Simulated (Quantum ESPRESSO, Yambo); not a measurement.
# A GW run on ZrS2 (P-3m1) in Yambo, with inputs changed

Aim: change inputs of a GW run on ZrS2 (P-3m1) and see what moves.

Program: Yambo 5.3.0. Level of theory: PBE and many-body steps on it, plane waves. Results are calculated unless marked as measured.

## Step 1: Starting point

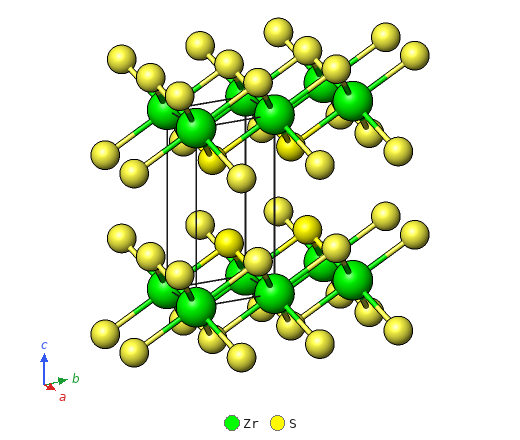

Start, viewed slightly off an axis; zirconium green, sulfur yellow. 1×2×1 cells are drawn. Some periodic images of atoms are drawn too.

Structure file:

```
Zr S
1.0
     3.69138    0.00000    0.00000
    -1.84569    3.19683    0.00000
     0.00000    0.00000    6.04108
Zr S
1 2
Direct
  0.00000 0.00000 0.00000
  0.66667 0.33333 0.76209
  0.33333 0.66667 0.23791
```

The cell and positions are those that the Materials Project relaxed with its own functionals (PBE, PBE+U or r2SCAN), kept fixed.

## Step 2: Base

This step: Yambo 5.3.0; G0W0 on PBE, plane waves, norm-conserving pseudopotentials.

G0W0 replaces the xc potential by the self-energy, built once from these orbitals. Only a window of levels is corrected, while the sums run over the empty bands that the input names.

gw2.in reads:

```
HF_and_locXC
gw0
dyson
ppa
em1d
rim_cut
RandQpts= 1000000
RandGvec= 1 RL
EXXRLvcs= 58 Ry
VXCRLvcs= 232 Ry
Chimod= "HARTREE"
% BndsRnXp
 1 | 133 |
%
NGsBlkXp= 10 Ry
% LongDrXp
 1 | 1 | 1 |
%
% GbndRnge
 1 | 133 |
%
DysSolver= "n"
ExtendOut
PPAPntXp= 27.21138 eV
% QPkrange
 1 | 1 | 11 | 14 |
 12 | 12 | 11 | 14 |
%
```

Run with:

```
OMP_NUM_THREADS=1 mpirun -n 4 yambo -F gw2.in -J gw2 -C gw2 > gw2.log
```

Log:

```text
 Yambo, version 5.3.0

 [02] CORE Variables Setup
 =========================

  [... cell, symmetries and grids as in the set-up ...]

  [02.05] Energies & Occupations
  ==============================

  [X] === General ===
  [X] Electronic Temperature                        :  0.000000  0.000000 [eV K]
  [X] Bosonic    Temperature                        :  0.000000  0.000000 [eV K]
  [X] Finite Temperature mode                       : no
  [X] El. density                                   :  0.33666E+24 [cm-3]
  [X] Fermi Level                                   :  6.440968 [eV]

  [X] === Gaps and Widths ===
  [X] Conduction Band Min                           :  1.069428 [eV]
  [X] Valence Band Max                              :  0.000000 [eV]
  [X] Filled Bands                                  :  12
  [X] Empty Bands                                   :   13  309
  [X] Direct Gap                                    :  1.627830 [eV]
  [X] Direct Gap localized at k                     :  1
  [X] Indirect Gap                                  :  1.069428 [eV]
  [X] Indirect Gap between kpts                     :   1  12
  [X] Last valence band width                       :  1.702108 [eV]
  [X] 1st conduction band width                     :  1.263477 [eV]

 [03] Transferred momenta grid and indexing
 ==========================================

 IBZ Q-points                                      :  24
 BZ  Q-points                                      :  144

 K/Q-points units:
 rlu = crystal or reduced units; cc = cartesian coordinates; iku = interal k-units

 Q [ 1]         [rlu]:  0.000000  0.000000  0.000000
 Q [ 2]         [rlu]:  0.000000  0.000000  0.250000
 Q [ 3]         [rlu]:  0.000000  0.000000 -0.500000
 Q [ 4]         [rlu]: -0.94945E-18  0.16667       0.0000
 Q [ 5]         [rlu]: -0.94945E-18  0.16667      0.25000
 Q [ 6]         [rlu]: -0.94945E-18  0.16667     -0.50000
 Q [ 7]         [rlu]: -0.18989E-17  0.33333       0.0000
 Q [ 8]         [rlu]: -0.18989E-17  0.33333      0.25000
 Q [ 9]         [rlu]: -0.18989E-17  0.33333     -0.50000
 Q [10]         [rlu]:  0.28483E-17 -0.50000       0.0000
     [... 12 further rows ...]
 Q [23]         [rlu]: -0.18989E-17  0.33333     -0.25000
 Q [24]         [rlu]: -0.166667  0.500000 -0.250000

 [04] Coloumb potential Random Integration (RIM)
 ===============================================

  [04.01] RIM initialization
  ==========================

  * Diagonal components only detected *

  8 x (sBL volume)        :  0.028645 [a.u.]
  sBZ random points       :  1000000
  Points outside the sBZ  :   7980387
  RL volume               :  0.515608 [a.u.]
  Integrated volume       :  0.516875 [a.u.]

  [04.02] RIM integrals
  =====================

  Gamma point sphere radius             :  0.055501 [a.u.]
  Points outside the sphere             :   800066
  [Int_sBZ(q=0) 1/q^2]*(Vol_sBZ)^(-1/3) =:  7.696735
                                 should be <:  7.795600

  Summary of Coulomb integrals for non-metallic bands |Q|[au] RIM/Bare

  Q [1] 0.100000E-4 0.987318 * Q [2] 0.137596 0.989928
  Q [4] 0.173344 1.086767 * Q [5] 0.221317 1.046913
  Q [22] 0.221317 1.047704 * Q [3] 0.275193 1.007135
  Q [13] 0.300241 1.031243 * Q [6] 0.325237 1.014072
  Q [14] 0.330269 1.023796 * Q [7] 0.346689 1.023817
  Q [23] 0.372996 1.019603 * Q [8] 0.372996 1.019297
[...]
Q [18] 0.534854 1.009849 * Q [11] 0.537929 1.011170
  Q [12] 0.588359 1.009100 * Q [19] 0.600483 1.009522
  Q [20] 0.616046 1.008866 * Q [21] 0.660538 1.007649

 [WARNING] [Xp] User bands 1-133 break level degeneracy

 [05] Dipoles
 ============

  [05.01] Setup: observables and procedures
  =========================================

  [WARNING] [x,Vnl] slows the Dipoles computation. To neglect it rename the ns.kb_pp file

 [06] Dynamic Dielectric Matrix (PPA)
 ====================================

 [WR./gw2//ndb.pp]---------------------------------------------------------------
  Brillouin Zone Q/K grids (IBZ/BZ)                :   24  144   24  144
  RL vectors                                       :   4559 [WF]
  Coulomb cutoff potential                         : none
  Electronic Temperature                           :  0.000000 [K]
  Bosonic    Temperature                           :  0.000000 [K]
  PPA    diel. fun.  energies                      : Perdew, Burke & Ernzerhof(X)+Perdew, Burke & Ernzerhof(C)
  wavefunctions                                    : Perdew, Burke & Ernzerhof(X)+Perdew, Burke & Ernzerhof(C)
  Global Gauge                                     : length
  X matrix size                                    :  263
  X band range                                     :    1  133
  X e/h energy range                               : -1.000000 -1.000000 [eV]
  X Time ordering                                  : R
  X Hxc Kernel                                     : HARTREE
  X Drude frequency                                :  0.000000  0.000000
  X poles                                          :  100.0000 [o/o]
  RL vectors in the sum                            :   4559
  [r,Vnl] included                                 : yes
  Field direction                                  :  0.577350E-5  0.577350E-5  0.577350E-5
  BZ energy Double Grid                            : no
  BZ energy DbGd points                            : 0
  BZ Q point size factor                           : -1.000000
  X Optical Averaged directions                    : none

 [07] Local Exchange-Correlation + Non-Local Fock
 ================================================

 [VXC] Plane waves :  28651
 [EXS] Plane waves :   3657

 QP @ state[ 1 ] K range:  1  1
 QP @ state[ 1 ] b range:  11  14
 QP @ state[ 2 ] K range:  12  12
 QP @ state[ 2 ] b range:  11  14

 [xc] Functional : Perdew, Burke & Ernzerhof(X)+Perdew, Burke & Ernzerhof(C)
 [xc] LIBXC used to calculate xc functional
  PP Number of Atomic Species                      :  2
  NLCC RL compoments                               :  28651
  PP Number of Atomic Species                      :  2
  NLCC RL compoments                               :  28651

 [xc] E_xc :  -10.44509 [Ha]
      E_xc :  -20.89019 [Ry]

  Local XC kind (lXC) : Perdew, Burke & Ernzerhof(X)+Perdew, Burke & Ernzerhof(C)
  Non-Local XC kind (nlXC) : Hartree-Fock

  Corrections @ K [1] :  [eV]
 <11|nlXC|11> = -15.89455 -0.61223E-17 <11|lXC|11> = -13.58302 -0.47204E-16
 <12|nlXC|12> = -15.71203  0.36290E-17 <12|lXC|12> = -13.26534 -0.18882E-15
 <13|nlXC|13> = -8.614223 -0.19928E-17 <13|lXC|13> = -14.00738  0.37763E-15
 <14|nlXC|14> = -8.614488 -0.33550E-18 <14|lXC|14> = -14.00738  0.000000

  Corrections @ K [12] :  [eV]
 <11|nlXC|11> = -16.12297 -0.12794E-17 <11|lXC|11> = -13.27497  0.14161E-15
 <12|nlXC|12> = -15.89191 -0.60494E-17 <12|lXC|12> = -13.09701  0.37763E-15
 <13|nlXC|13> = -8.304710  0.24199E-17 <13|lXC|13> = -12.90075 -0.94408E-16
 <14|nlXC|14> = -8.705115  0.14086E-18 <14|lXC|14> = -15.29715  0.28323E-15

 [08] Dyson equation: Newton solver
 ==================================

  [08.01] G0W0 (W PPA)
  ====================

  [  GW  ] Bands range     :    1  133
  [GW/PPA] G damping       :  0.100000 [eV]

  QP @ state[ 1 ] K range:  1  1
  QP @ state[ 1 ] b range:  11  14
  QP @ state[ 2 ] K range:  12  12
  QP @ state[ 2 ] b range:  11  14

   Sc/G bands                                       :    1  133
   Sc/G damping                                     :  0.100000 ev
   Sc bands terminator                              : no
   Sx RL components                                 :   3657

   QP @ state[ 1 ] K range                          :  1  1
   QP @ state[ 1 ] b range                          :  11  14
   QP @ state[ 2 ] K range                          :  12  12
   QP @ state[ 2 ] b range                          :  11  14
   GF energies kind                                 : Perdew, Burke & Ernzerhof(X)+Perdew, Burke & Ernzerhof(C)
   GF WF`s kind                                     : Perdew, Burke & Ernzerhof(X)+Perdew, Burke & Ernzerhof(C)
   Xs energies kind                                 : Perdew, Burke & Ernzerhof(X)+Perdew, Burke & Ernzerhof(C)
   Xs WF`s kind                                     : Perdew, Burke & Ernzerhof(X)+Perdew, Burke & Ernzerhof(C)

 [11] Game Over & Game summary
```

It took 7.6 min on 4 MPI ranks of Arm Neoverse V1, shared host; peak memory 2.2 GiB.

Numbers from this step:

```
G0W0 gap on the points computed              : 2.129 eV
starting gap on the mesh                     : 1.069 eV
k of the valence top                         : 0, 0, 0
k of the conduction bottom                   : 0, -0.5, -0.5
least direct G0W0 gap on the computed points : 2.881 eV
Z at the valence top                         : 0.7726
Z at the conduction bottom                   : 0.7889
```

The gap on the mesh goes from 1.07 eV to 2.13 eV, a correction of +1.06 eV.

## Step 3: Fewer bands in the self-energy

gw6.in, as its differences from gw2.in of step 2:

```diff
@@ -19,3 +19,3 @@
 % GbndRnge
- 1 | 133 |
+ 1 | 22 |
 %
```

Run with:

```
OMP_NUM_THREADS=1 mpirun -n 4 yambo -F gw6.in -J gw6,gw2_W -C gw6 > gw6.log
```

Log:

```text
 Yambo, version 5.3.0

 [02] CORE Variables Setup
 =========================

  [... cell, symmetries and grids as in the set-up ...]

  [02.05] Energies & Occupations
  ==============================

  [X] === General ===
  [X] Electronic Temperature                        :  0.000000  0.000000 [eV K]
  [X] Bosonic    Temperature                        :  0.000000  0.000000 [eV K]
  [X] Finite Temperature mode                       : no
  [X] El. density                                   :  0.33666E+24 [cm-3]
  [X] Fermi Level                                   :  6.440968 [eV]

  [X] === Gaps and Widths ===
  [X] Conduction Band Min                           :  1.069428 [eV]
  [X] Valence Band Max                              :  0.000000 [eV]
  [X] Filled Bands                                  :  12
  [X] Empty Bands                                   :   13  309
  [X] Direct Gap                                    :  1.627830 [eV]
  [X] Direct Gap localized at k                     :  1
  [X] Indirect Gap                                  :  1.069428 [eV]
  [X] Indirect Gap between kpts                     :   1  12
  [X] Last valence band width                       :  1.702108 [eV]
  [X] 1st conduction band width                     :  1.263477 [eV]

 [03] Transferred momenta grid and indexing
 ==========================================

 IBZ Q-points                                      :  24
 BZ  Q-points                                      :  144

 K/Q-points units:
 rlu = crystal or reduced units; cc = cartesian coordinates; iku = interal k-units

 Q [ 1]         [rlu]:  0.000000  0.000000  0.000000
 Q [ 2]         [rlu]:  0.000000  0.000000  0.250000
 Q [ 3]         [rlu]:  0.000000  0.000000 -0.500000
[...]
Q [ 8]         [rlu]: -0.18989E-17  0.33333      0.25000
 Q [ 9]         [rlu]: -0.18989E-17  0.33333     -0.50000
 Q [10]         [rlu]:  0.28483E-17 -0.50000       0.0000
     [... 12 further rows ...]
 Q [23]         [rlu]: -0.18989E-17  0.33333     -0.25000
 Q [24]         [rlu]: -0.166667  0.500000 -0.250000

 [04] Coloumb potential Random Integration (RIM)
 ===============================================

 Summary of Coulomb integrals for non-metallic bands |Q|[au] RIM/Bare

 Q [1] 0.100000E-4 0.987318 * Q [2] 0.137596 0.989928
 Q [4] 0.173344 1.086767 * Q [5] 0.221317 1.046913
 Q [22] 0.221317 1.047704 * Q [3] 0.275193 1.007135
[...]
Q [12] 0.588359 1.009100 * Q [19] 0.600483 1.009522
 Q [20] 0.616046 1.008866 * Q [21] 0.660538 1.007649

 [WARNING] [Xp] User bands 1-133 break level degeneracy

 [05] Dipoles
 ============

  [05.01] Setup: observables and procedures
  =========================================

 [06] Dynamic Dielectric Matrix (PPA)
 ====================================

   Sc/G bands                                       :   1  22
   Sc/G damping                                     :  0.100000 ev
   Sc bands terminator                              : no
   Sx RL components                                 :   3657

   QP @ state[ 1 ] K range                          :  1  1
   QP @ state[ 1 ] b range                          :  11  14
   QP @ state[ 2 ] K range                          :  12  12
   QP @ state[ 2 ] b range                          :  11  14
   GF energies kind                                 : Perdew, Burke & Ernzerhof(X)+Perdew, Burke & Ernzerhof(C)
   GF WF`s kind                                     : Perdew, Burke & Ernzerhof(X)+Perdew, Burke & Ernzerhof(C)
   Xs energies kind                                 : Perdew, Burke & Ernzerhof(X)+Perdew, Burke & Ernzerhof(C)
   Xs WF`s kind                                     : Perdew, Burke & Ernzerhof(X)+Perdew, Burke & Ernzerhof(C)

 [11] Game Over & Game summary
```

Elapsed: 27 s, on 4 MPI ranks; peak memory 1.9 GiB; 1.8 min of CPU time.

Numbers from this step:

| Quantity | Value |
| --- | --- |
| G0W0 gap on the points computed | 1.930 eV |
| starting gap on the mesh | 1.069 eV |
| k of the valence top | 0, 0, 0 |
| k of the conduction bottom | 0, -0.5, -0.5 |
| least direct G0W0 gap on the computed points | 2.714 eV |
| Z at the valence top | 0.7982 |
| Z at the conduction bottom | 0.8087 |

## Step 4: More bands than the database holds

gw8.in, as its differences from gw6.in of step 3:

```diff
@@ -12,3 +12,3 @@
 % BndsRnXp
- 1 | 133 |
+ 1 | 927 |
 %
@@ -19,3 +19,3 @@
 % GbndRnge
- 1 | 22 |
+ 1 | 927 |
 %
```

Run with:

```
OMP_NUM_THREADS=1 mpirun -n 4 yambo -F gw8.in -J gw8 -C gw8 > gw8.log
```

Log:

```text
 Yambo, version 5.3.0

 [02] CORE Variables Setup
 =========================

  [... cell, symmetries and grids as in the set-up ...]

  [02.05] Energies & Occupations
  ==============================

  [X] === General ===
  [X] Electronic Temperature                        :  0.000000  0.000000 [eV K]
  [X] Bosonic    Temperature                        :  0.000000  0.000000 [eV K]
  [X] Finite Temperature mode                       : no
  [X] El. density                                   :  0.33666E+24 [cm-3]
  [X] Fermi Level                                   :  6.440968 [eV]

  [X] === Gaps and Widths ===
  [X] Conduction Band Min                           :  1.069428 [eV]
  [X] Valence Band Max                              :  0.000000 [eV]
  [X] Filled Bands                                  :  12
  [X] Empty Bands                                   :   13  309
  [X] Direct Gap                                    :  1.627830 [eV]
  [X] Direct Gap localized at k                     :  1
  [X] Indirect Gap                                  :  1.069428 [eV]
  [X] Indirect Gap between kpts                     :   1  12
  [X] Last valence band width                       :  1.702108 [eV]
  [X] 1st conduction band width                     :  1.263477 [eV]

 [03] Transferred momenta grid and indexing
 ==========================================

 IBZ Q-points                                      :  24
 BZ  Q-points                                      :  144

 K/Q-points units:
 rlu = crystal or reduced units; cc = cartesian coordinates; iku = interal k-units

 Q [ 1]         [rlu]:  0.000000  0.000000  0.000000
 Q [ 2]         [rlu]:  0.000000  0.000000  0.250000
 Q [ 3]         [rlu]:  0.000000  0.000000 -0.500000
[...]
Q [ 8]         [rlu]: -0.18989E-17  0.33333      0.25000
 Q [ 9]         [rlu]: -0.18989E-17  0.33333     -0.50000
 Q [10]         [rlu]:  0.28483E-17 -0.50000       0.0000
     [... 12 further rows ...]
 Q [23]         [rlu]: -0.18989E-17  0.33333     -0.25000
 Q [24]         [rlu]: -0.166667  0.500000 -0.250000

 [04] Coloumb potential Random Integration (RIM)
 ===============================================

  [04.01] RIM initialization
  ==========================

  * Diagonal components only detected *

  8 x (sBL volume)        :  0.028645 [a.u.]
  sBZ random points       :  1000000
  Points outside the sBZ  :   7980387
  RL volume               :  0.515608 [a.u.]
  Integrated volume       :  0.516875 [a.u.]

  [04.02] RIM integrals
  =====================

  Gamma point sphere radius             :  0.055501 [a.u.]
  Points outside the sphere             :   800066
  [Int_sBZ(q=0) 1/q^2]*(Vol_sBZ)^(-1/3) =:  7.696735
                                 should be <:  7.795600

[ERROR] STOP signal received while in[05.01] Setup: observables and procedures
[ERROR] Error in parallel wf distribution (Dipole ic)
```

The job ended after 3.4 s (4 MPI ranks; peak memory 1 GiB).

The run stopped with an error after 3.4 s.

The program's words: [ERROR] STOP signal received while in[05.01] Setup: observables and procedures [ERROR] Error in parallel wf distribution (Dipole ic)

The fault put into this input: more bands than the database holds.

## Step 5: The runs together

Times are wall times on 4 MPI ranks of Arm Neoverse V1, shared host, good to a factor of about two.

| run | mesh | bands | screening cutoff (eV) | DFT gap (eV) | gap on the mesh (eV) | direct (eV) | time |
| --- | --- | --- | --- | --- | --- | --- | --- |
| base | 6×6×4 | 133 | 136.1 | 1.069 | 2.129 | 2.881 | 7.6 min |
| fewer bands in the self-energy | 6×6×4 | 22 | 136.1 | 1.069 | 1.930 | 2.714 | 27 s |

## Step 6: What came out

| Quantity | Value |
| --- | --- |
| base | 2.129 eV |
| fewer bands in the self-energy | 1.930 eV |
| known limits | not at the basis limit; no spin-orbit coupling |

What this shows: Fewer bands in the self-energy: −0.199 eV against base (keys changed: GbndRnge). Bands and cutoff are finite, so the gap is not at the basis limit. The miss can reach some tenths of an eV and take either sign; the mesh is an error of its own. In the G0W0 runs levels were corrected at 2 k points alone, so a gap called «on the mesh» is the least over those, and an edge elsewhere would be missed. The many-body steps are scalar-relativistic: spin-orbit coupling is not in them.

[Paths, hosts, dates, memory and timing lines, banners, echoed tables and standing remarks are left out of the program output.]

[Logs are printed without paths, hosts, clocks, repeated set-up lines and the standing remarks that a program may print on its own settings, such as how far it seeks lower states.]

[Runs of the session that timed out or met a known fault of the program may be left out.]

[Hosts, paths, dates, database ids (printed as entryN), source tags and the programs' standing remarks are cut or masked in the printed files.]

[This study's Quantum ESPRESSO runs used version 7.5.]
